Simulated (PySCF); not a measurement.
Single-point calculation of AsH$_{2}$ (charge +1)

The run: single-point calculation of AsH$_{2}$, charge +1. Method and program: B2PLYP/cc-pVTZ, RKS (PySCF 2.14.0).

The geometry is that of the parent species in another charge or spin state. The geometry comes from this level: PBE0-D4/def2-TZVP.

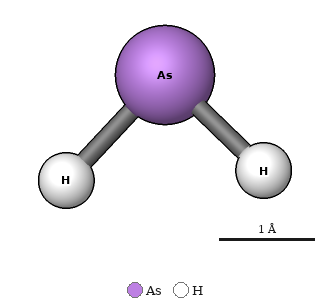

The structure (ball-and-stick view, seen at a tilt). Bond lengths as drawn: As–H 1.53 Å.

Results in brief:

```tsv
quantity	value
outcome	converged
total energy	−2236.340358 hartree
SCF energy	−2236.280191 hartree
basis functions	71
HOMO	−17.32 eV
LUMO	−10.68 eV
hardware	1 thread of Intel Xeon @ 2.70GHz, 189 GiB of memory available, shared host
wall time	9.3 s
peak memory	0.33 GiB
```

Notes:

Further notes kept with the run: dipole of an ion depends on the origin.

Input file (input.py):
```python
from pyscf import gto, dft, mp

mol = gto.M(
    atom='As -0.573310 0.327430 -0.274790; H 0.680410 0.795730 0.459110; H -0.107090 -1.123160 -0.184320',
    max_memory=1860,
    basis='cc-pvtz',
    charge=1,
    spin=0,
    verbose=4,
)

ks = dft.RKS(mol)
ks.xc = '0.53*HF + 0.47*B88, 0.73*LYP'
ks.conv_tol = 1e-10
ks.grids.level = 5
ks.kernel()
if not ks.converged:
    ks = ks.newton().run(ks.mo_coeff, ks.mo_occ)

pt = mp.MP2(ks, frozen=9).run()
energy = ks.e_tot + 0.27 * pt.e_corr
print('PT2 part  %.8f' % (0.27 * pt.e_corr))
print('E = %.10f Eh' % energy)
```

Command:
```bash
OMP_NUM_THREADS=1 python input.py
```

Output:
```
PySCF version 2.14.0

[INPUT] num. atoms = 3
[INPUT] num. electrons = 34
[INPUT] charge = 1
[INPUT] spin (= nelec alpha-beta = 2S) = 0
[INPUT] symmetry False subgroup None
[INPUT] Mole.unit = angstrom
[INPUT] Symbol           X                Y                Z      unit          X                Y                Z       unit  Magmom
[INPUT]  1 As    -0.573310000000   0.327430000000  -0.274790000000 AA   -1.083398884474   0.618753024966  -0.519277841769 Bohr   0.0
[INPUT]  2 H      0.680410000000   0.795730000000   0.459110000000 AA    1.285788552415   1.503711769100   0.867592161049 Bohr   0.0
[INPUT]  3 H     -0.107090000000  -1.123160000000  -0.184320000000 AA   -0.202370770680  -2.122464794066  -0.348314319280 Bohr   0.0

nuclear repulsion = 23.1255172505833
number of shells = 22
number of NR pGTOs = 143
number of NR cGTOs = 71
basis = cc-pvtz
ecp = {}

******** <class 'pyscf.dft.rks.RKS'> ********
method = RKS
initial guess = minao
damping factor = 0
level_shift factor = 0
DIIS = <class 'pyscf.scf.diis.CDIIS'>
diis_start_cycle = 1
diis_space = 8
diis_damp = 0
SCF conv_tol = 1e-10
SCF conv_tol_grad = None
SCF max_cycles = 50
direct_scf = True
direct_scf_tol = 1e-13
XC library pyscf.dft.libxc version 7.0.0
    S. Lehtola, C. Steigemann, M. J.T. Oliveira, and M. A.L. Marques.,  SoftwareX 7, 1–5 (2018)
XC functionals = 0.53*HF + 0.47*B88, 0.73*LYP
    A. D. Becke.,  Phys. Rev. A 38, 3098 (1988)
    C. Lee, W. Yang, and R. G. Parr.,  Phys. Rev. B 37, 785 (1988)
    B. Miehlich, A. Savin, H. Stoll, and H. Preuss.,  Chem. Phys. Lett. 157, 200 (1989)
radial grids:
    Treutler-Ahlrichs [JCP 102, 346 (1995); DOI:10.1063/1.469408] (M4) radial grids

becke partition: Becke, JCP 88, 2547 (1988); DOI:10.1063/1.454033
pruning grids: <function nwchem_prune>
grids dens level: 5
symmetrized grids: False
atomic radii adjust function: <function treutler_atomic_radii_adjust>
small_rho_cutoff = 0
Set gradient conv threshold to 1e-05
Initial guess from minao.
tot grids = 91816
init E= -2235.699722764
  HOMO = -0.321178745133294  LUMO = -0.196338372741652  gap/eV = 3.39708
cycle= 1 E= -2236.24785712747  delta_E= -0.548  |g|= 0.335  |ddm|= 1.23
  HOMO = -0.68124735438748  LUMO = -0.446087949865976  gap/eV = 6.39901
cycle= 2 E= -2236.27391506608  delta_E= -0.0261  |g|= 0.231  |ddm|= 0.488
  HOMO = -0.645780499052997  LUMO = -0.403902024173198  gap/eV = 6.58185
cycle= 3 E= -2236.28012885592  delta_E= -0.00621  |g|= 0.0155  |ddm|= 0.139
  HOMO = -0.636381240512001  LUMO = -0.392344087499738  gap/eV = 6.64059
cycle= 4 E= -2236.28018914239  delta_E= -6.03e-05  |g|= 0.00224  |ddm|= 0.0205
  HOMO = -0.636379769471488  LUMO = -0.392401173547486  gap/eV = 6.63900
cycle= 5 E= -2236.28019141225  delta_E= -2.27e-06  |g|= 0.000249  |ddm|= 0.00392
  HOMO = -0.636464526918026  LUMO = -0.392471357977891  gap/eV = 6.63939
cycle= 6 E= -2236.2801914541  delta_E= -4.18e-08  |g|= 4.64e-05  |ddm|= 0.000457
  HOMO = -0.63645947728233  LUMO = -0.392468201284935  gap/eV = 6.63934
cycle= 7 E= -2236.28019145548  delta_E= -1.38e-09  |g|= 1.28e-05  |ddm|= 7.68e-05
  HOMO = -0.636461443328621  LUMO = -0.392470253992694  gap/eV = 6.63934
cycle= 8 E= -2236.28019145555  delta_E= -6.68e-11  |g|= 9.86e-07  |ddm|= 1.75e-05
  HOMO = -0.636461411055854  LUMO = -0.39247015197915  gap/eV = 6.63934
```

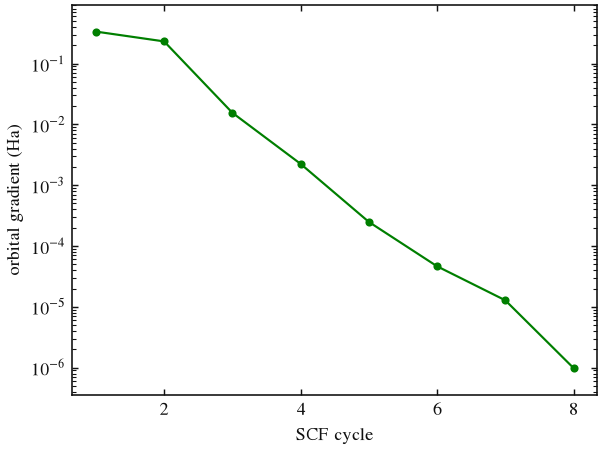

Convergence of the self-consistent field: orbital gradient against the SCF cycle. The residual falls at every step.

```
Extra cycle  E= -2236.28019145555  delta_E= -4.09e-12  |g|= 2.69e-07  |ddm|= 1.63e-06
converged SCF energy = -2236.28019145555

******** <class 'pyscf.mp.mp2.RMP2'> ********
nocc = 8, nmo = 62
frozen orbitals 9
E(RMP2) = -2236.50302951815  E_corr = -0.222838062596189
E(SCS-RMP2) = -2236.5045617964  E_corr = -0.224370340847204
E_corr(same-spin) = -0.0496561549248721
E_corr(oppo-spin) = -0.173181907671316
PT2 part  -0.06016628
E = -2236.3403577325 Eh
```

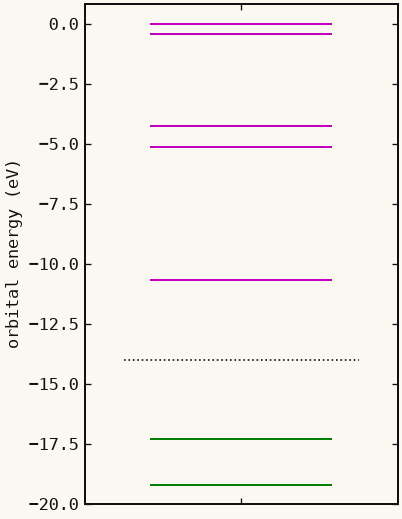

Orbital energies near the frontier; the dotted line parts filled from empty levels, and levels within 0.02 eV of each other stand side by side. Highest filled −17.32 eV, lowest empty −10.68 eV, 6.64 eV apart.
